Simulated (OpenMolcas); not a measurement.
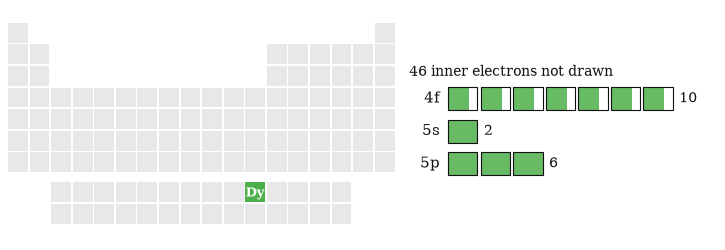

Left, the place of dysprosium in the periodic table; right, the outer shells of the leading configuration of the lowest level: a box for each of the 2l + 1 orbitals, shaded by the share of the shell that is filled, with the electron count at the right.

Dy²⁺: multiconfigurational calculation (part 1 of 2)

Dy²⁺, among 2 point charges of −2 e at 2.98 Å, linear (D∞h), whose field is part of the energies. Computed at this level: state-averaged CASSCF, active space 10 electrons in the shell 4f, basis ANO-RCC-VTZP, DKH2 scalar Hamiltonian, spin-orbit coupling by RASSI with atomic mean-field integrals (OpenMolcas).

**The input**
```
&GATEWAY
Coord
1

Dy 0.0 0.0 0.0
Basis=ANO-RCC-VTZP
Group=XYZ
NoMove
AngMom=0.0 0.0 0.0
AMFI
XField
1 Angstrom 0
0.000000 0.000000 2.980000 -2.000000
&SEWARD
&RASSCF
FileOrb=start.orb
Symmetry=1
Spin=5
nActEl=10 0 0
Inactive=15 12
Ras2=0 7
CIRoot=35 35 1
SDav=35
CIMx=300
Iter=120 100
PrWF=0.3
OrbListing=Nothing
MaxOrb=0
>>> COPY $Project.JobIph JOB001
&RASSCF
FileOrb=start.orb
Symmetry=1
Spin=3
nActEl=10 0 0
Inactive=15 12
Ras2=0 7
CIRoot=162 162 1
SDav=210
CIMx=300
Iter=120 100
PrWF=0.3
OrbListing=Nothing
MaxOrb=0
CIOnly
>>> COPY $Project.JobIph JOB002
&RASSCF
FileOrb=start.orb
Symmetry=1
Spin=1
nActEl=10 0 0
Inactive=15 12
Ras2=0 7
CIRoot=162 162 1
SDav=196
CIMx=300
Iter=120 100
PrWF=0.3
OrbListing=Nothing
MaxOrb=0
CIOnly
>>> COPY $Project.JobIph JOB003
&RASSI
NrOfJobIphs=3 32 106 31
1 2 3 4 5 6 7 8 9 10 11 12 13 14 15 16 17 18 19 20 21 22 23 24 25 26 27
28 29 30 31 32
1 2 3 4 5 6 7 8 9 10 11 12 13 14 15 16 17 18 19 20 21 22 23 24 25 26 27
28 29 30 31 32 33 34 35 36 37 38 39 40 41 42 43 44 45 46 47 48 49 50 51
52 53 54 55 56 57 58 59 60 61 62 63 64 65 66 67 68 69 70 71 72 73 74 75
76 77 78 79 80 81 82 83 84 85 86 87 88 89 90 91 92 93 94 95 96 97 98 99
100 101 102 103 104 105 106
1 2 3 4 5 6 7 8 9 10 11 12 13 14 15 16 17 18 19 20 21 22 23 24 25 26 27
28 29 30 31
IphNames
JOB001
JOB002
JOB003
EJob
SpinOrbit
DIPRint=1.0
SOCoupling=1000.0
Subsets=2
Property=9
'ANGMOM' 1 'ANGMOM' 2 'ANGMOM' 3 'MLTPL  1' 1 'MLTPL  1' 2 'MLTPL  1' 3
'AMFI' 1 'AMFI' 2 'AMFI' 3
SOProperty=3
'ANGMOM' 1 'ANGMOM' 2 'ANGMOM' 3
```

The file start.orb holds starting orbitals from an earlier step. A driver script formed the levels outside the program, from RASSI's spin-orbit matrix and the active-space energies, averaged over the components of each term or state.

Run as:
```bash
OMP_NUM_THREADS=1 MOLCAS_MEM=2252 MOLCAS_PROJECT=a pymolcas a.inp > a.log  # once for each step of the input, in one work folder
```

**The program's output (extracts)**
```
--- SEWARD ---
Basis set label: DY.ANO-RCC...8S7P5D3F2G1H.

      Electronic valence basis set:
      ------------------
      Associated Effective Charge  66.000000 au
      Associated Actual Charge     66.000000 au
      Nuclear Model: Point charge

      Shell  nPrim  nBasis  Cartesian Spherical Contaminant
         s      25       8        X
         p      22       7        X
         d      15       5                 X
         f      11       3                 X
         g       4       2                 X
         h       2       1                 X
                  Relativistic Douglas-Kroll-Hess integrals:
                    - DKH order of Hamiltonian: 2
                    - DKH order of Properties : 0
                  Atomic mean-field integrals
--- RASSCF ---
Wave function specifications:
      -----------------------------

      Number of closed shell electrons          54
      Number of electrons in active shells      10
      Max number of holes in RAS1 space          0
      Max nr of electrons in RAS3 space          0
      Number of inactive orbitals               27
      Number of active orbitals                  7
      Number of secondary orbitals              70
      Spin quantum number                      2.0
      State symmetry                             1
Orbital specifications:
      -----------------------

      Symmetry species                           1   2
                                                ag  au
      Frozen orbitals                            0   0
      Inactive orbitals                         15  12
      Active orbitals                            0   7
      RAS1 orbitals                              0   0
      RAS2 orbitals                              0   7
      RAS3 orbitals                              0   0
      Secondary orbitals                        36  34
      Deleted orbitals                           0   0
      Number of basis functions                 51  53
      Number of CSFs                            35
      Number of root(s) required                35
      Iter CI   SX   CI       RASSCF       Energy    max ROT     max BLB   max BLB  Level Ln srch  Step   QN
          iter iter root      energy       change     param      element    value   shift minimum  type update
 Nr of preliminary CI iterations:   1
      Total energies have been shifted. Add               -12000.00 au
        1   1   17    0  -147.10284140    0.00E+00  -4.34E-02   19  35 2 -1.20E-01*  0.05   0.00    SX    NO
        2   1   14    0  -147.09616172    6.68E-03* -4.69E-02   16  32 2  1.55E-01*  0.00   0.00    SX    NO
        3   1   16    0  -147.07220940    2.40E-02* -6.35E-02   13  29 2 -2.09E-01*  0.14   0.00    SX    NO
        4   1   14    0  -147.03400265    3.82E-02* -7.79E-02   13  29 2  2.86E-01*  0.00   0.00    SX    NO
        5   1   16    0  -146.98611057    4.79E-02* -4.63E-02   13  29 2 -3.37E-01*  0.26   0.44    SX   YES
        6   1   14    0  -147.12251694   -1.36E-01*  5.45E-03   13  29 2  3.18E-02*  0.00   0.92    QN   YES
        7   1   14    0  -147.12369993   -1.18E-03*  1.39E-03   13  29 2 -8.20E-03*  0.00   0.81    QN   YES
        8   1   12    0  -147.12378605   -8.61E-05* -2.82E-04   19  42 2  6.80E-04*  0.00   0.96    QN   YES
        9   1    9    0  -147.12378694   -8.88E-07* -8.11E-05    8  27 2 -1.12E-04*  0.00   0.90    QN   YES
       10   1    8    0  -147.12378696   -2.60E-08*  1.51E-05   10  20 2 -1.61E-05   0.00   0.97    QN   YES
       11   1    6    0  -147.12378696   -5.91E-10  -2.28E-06    8  27 2  5.10E-06   0.00   0.88    QN   YES
      Convergence after 11 iterations
       12   1    6    0  -147.12378696   -3.64E-11  -2.28E-06    9  18 1  3.55E-07   0.00   0.88    QN   YES
      Natural orbitals and occupation numbers for root  1
      sym 2:   1.500000   1.500000   1.000000   1.500000   1.500000   1.500000   1.500000
      Natural orbitals and occupation numbers for root  2
      sym 2:   1.500000   1.500000   1.000000   1.500000   1.500000   1.500000   1.500000
      Natural orbitals and occupation numbers for root  3
      sym 2:   2.000000   1.500000   1.500000   1.000000   1.000000   1.500000   1.500000
::    RASSCF root number  1 Total energy: -12147.20081821
::    RASSCF root number  2 Total energy: -12147.20081821
::    RASSCF root number  3 Total energy: -12147.19927311
::    RASSCF root number  4 Total energy: -12147.19927311
::    RASSCF root number  5 Total energy: -12147.19838793
::    RASSCF root number  6 Total energy: -12147.19838793
::    RASSCF root number  7 Total energy: -12147.19780091
::    RASSCF root number  8 Total energy: -12147.19780091
::    RASSCF root number  9 Total energy: -12147.19738171
::    RASSCF root number 10 Total energy: -12147.19738171
::    RASSCF root number 11 Total energy: -12147.19711357
::    RASSCF root number 12 Total energy: -12147.19711357
::    RASSCF root number 13 Total energy: -12147.19701956
::    RASSCF root number 14 Total energy: -12147.12675892
::    RASSCF root number 15 Total energy: -12147.12614812
::    RASSCF root number 16 Total energy: -12147.12614812
::    RASSCF root number 17 Total energy: -12147.12452943
::    RASSCF root number 18 Total energy: -12147.12452943
::    RASSCF root number 19 Total energy: -12147.12416884
::    RASSCF root number 20 Total energy: -12147.12133835
::    RASSCF root number 21 Total energy: -12147.12133835
::    RASSCF root number 22 Total energy: -12147.08155819
::    RASSCF root number 23 Total energy: -12147.08143954
::    RASSCF root number 24 Total energy: -12147.08143954
::    RASSCF root number 25 Total energy: -12147.08097961
::    RASSCF root number 26 Total energy: -12147.08097961
::    RASSCF root number 27 Total energy: -12147.08041248
::    RASSCF root number 28 Total energy: -12147.08041248
::    RASSCF root number 29 Total energy: -12147.08027505
::    RASSCF root number 30 Total energy: -12147.08027505
--- RASSCF ---
Wave function specifications:
      -----------------------------

      Number of closed shell electrons          54
      Number of electrons in active shells      10
      Max number of holes in RAS1 space          0
      Max nr of electrons in RAS3 space          0
      Number of inactive orbitals               27
      Number of active orbitals                  7
      Number of secondary orbitals              70
      Spin quantum number                      1.0
      State symmetry                             1
Orbital specifications:
      -----------------------

      Symmetry species                           1   2
                                                ag  au
      Frozen orbitals                            0   0
      Inactive orbitals                         15  12
      Active orbitals                            0   7
      RAS1 orbitals                              0   0
      RAS2 orbitals                              0   7
      RAS3 orbitals                              0   0
      Secondary orbitals                        36  34
      Deleted orbitals                           0   0
      Number of basis functions                 51  53
      Number of CSFs                           210
      Number of root(s) required               162
      Iter CI   SX   CI       RASSCF       Energy    max ROT     max BLB   max BLB  Level Ln srch  Step   QN
          iter iter root      energy       change     param      element    value   shift minimum  type update
 Nr of preliminary CI iterations:   1
        1   1    0    0-12147.02325124    0.00E+00   0.00E+00   19  35 2 -1.10E-02*  0.00   0.00    SX    NO
      Natural orbitals and occupation numbers for root  1
      sym 2:   1.468587   1.421739   1.417638   1.400855   1.400855   1.421739   1.468587
      Natural orbitals and occupation numbers for root  2
      sym 2:   1.467798   1.439161   1.405166   1.424022   1.395626   1.400560   1.467667
      Natural orbitals and occupation numbers for root  3
      sym 2:   1.424022   1.467667   1.400560   1.395626   1.439161   1.405166   1.467798
::    RASSCF root number  1 Total energy: -12147.11051102
::    RASSCF root number  2 Total energy: -12147.11049421
::    RASSCF root number  3 Total energy: -12147.11049421
::    RASSCF root number  4 Total energy: -12147.11044259
::    RASSCF root number  5 Total energy: -12147.11044259
::    RASSCF root number  6 Total energy: -12147.11035249
::    RASSCF root number  7 Total energy: -12147.11035249
::    RASSCF root number  8 Total energy: -12147.11021800
::    RASSCF root number  9 Total energy: -12147.11021800
::    RASSCF root number 10 Total energy: -12147.11003251
::    RASSCF root number 11 Total energy: -12147.11003251
::    RASSCF root number 12 Total energy: -12147.10978907
::    RASSCF root number 13 Total energy: -12147.10978907
::    RASSCF root number 14 Total energy: -12147.10950443
::    RASSCF root number 15 Total energy: -12147.10950443
::    RASSCF root number 16 Total energy: -12147.08822080
::    RASSCF root number 17 Total energy: -12147.08822080
::    RASSCF root number 18 Total energy: -12147.08702381
::    RASSCF root number 19 Total energy: -12147.08702381
::    RASSCF root number 20 Total energy: -12147.08581035
::    RASSCF root number 21 Total energy: -12147.08581035
::    RASSCF root number 22 Total energy: -12147.08480783
::    RASSCF root number 23 Total energy: -12147.08480783
::    RASSCF root number 24 Total energy: -12147.08420778
::    RASSCF root number 25 Total energy: -12147.08420778
::    RASSCF root number 26 Total energy: -12147.08401808
::    RASSCF root number 27 Total energy: -12147.07674391
::    RASSCF root number 28 Total energy: -12147.07674391
::    RASSCF root number 29 Total energy: -12147.07670659
::    RASSCF root number 30 Total energy: -12147.07663509
--- RASSCF ---
Wave function specifications:
      -----------------------------

      Number of closed shell electrons          54
      Number of electrons in active shells      10
      Max number of holes in RAS1 space          0
      Max nr of electrons in RAS3 space          0
      Number of inactive orbitals               27
      Number of active orbitals                  7
      Number of secondary orbitals              70
      Spin quantum number                      0.0
      State symmetry                             1
Orbital specifications:
      -----------------------

      Symmetry species                           1   2
                                                ag  au
      Frozen orbitals                            0   0
      Inactive orbitals                         15  12
      Active orbitals                            0   7
      RAS1 orbitals                              0   0
      RAS2 orbitals                              0   7
      RAS3 orbitals                              0   0
      Secondary orbitals                        36  34
      Deleted orbitals                           0   0
      Number of basis functions                 51  53
      Number of CSFs                           196
      Number of root(s) required               162
      Iter CI   SX   CI       RASSCF       Energy    max ROT     max BLB   max BLB  Level Ln srch  Step   QN
          iter iter root      energy       change     param      element    value   shift minimum  type update
 Nr of preliminary CI iterations:   1
        1   1    0    0-12146.94853766    0.00E+00   0.00E+00   19  35 2 -1.79E-02*  0.00   0.00    SX    NO
      Natural orbitals and occupation numbers for root  1
      sym 2:   1.592703   1.313809   1.017501   1.584737   1.584737   1.313809   1.592703
      Natural orbitals and occupation numbers for root  2
      sym 2:   1.344886   1.611225   1.081652   1.267913   1.787323   1.371005   1.535997
      Natural orbitals and occupation numbers for root  3
      sym 2:   1.787323   1.344886   1.081652   1.535997   1.371005   1.267913   1.611225
::    RASSCF root number  1 Total energy: -12147.05848282
::    RASSCF root number  2 Total energy: -12147.05838369
::    RASSCF root number  3 Total energy: -12147.05838369
::    RASSCF root number  4 Total energy: -12147.05808889
::    RASSCF root number  5 Total energy: -12147.05808889
::    RASSCF root number  6 Total energy: -12147.05760476
::    RASSCF root number  7 Total energy: -12147.05760476
::    RASSCF root number  8 Total energy: -12147.05693738
::    RASSCF root number  9 Total energy: -12147.05693738
::    RASSCF root number 10 Total energy: -12147.05608528
::    RASSCF root number 11 Total energy: -12147.05608528
::    RASSCF root number 12 Total energy: -12147.05502968
::    RASSCF root number 13 Total energy: -12147.05502968
::    RASSCF root number 14 Total energy: -12147.05372300
::    RASSCF root number 15 Total energy: -12147.05372300
::    RASSCF root number 16 Total energy: -12147.05208118
::    RASSCF root number 17 Total energy: -12147.05208118
::    RASSCF root number 18 Total energy: -12147.04044405
::    RASSCF root number 19 Total energy: -12147.04044405
::    RASSCF root number 20 Total energy: -12147.03986891
::    RASSCF root number 21 Total energy: -12147.03986891
::    RASSCF root number 22 Total energy: -12147.03946827
::    RASSCF root number 23 Total energy: -12147.03142052
::    RASSCF root number 24 Total energy: -12147.03142052
::    RASSCF root number 25 Total energy: -12147.02823884
::    RASSCF root number 26 Total energy: -12147.02823884
::    RASSCF root number 27 Total energy: -12147.02658372
::    RASSCF root number 28 Total energy: -12147.02658372
::    RASSCF root number 29 Total energy: -12147.02586627
::    RASSCF root number 30 Total energy: -12147.02586627
```

(Continued in part 2.) Outcome of the run: converged.

The OpenMolcas run behind this took 49 s of wall time on one thread (processor not recorded).
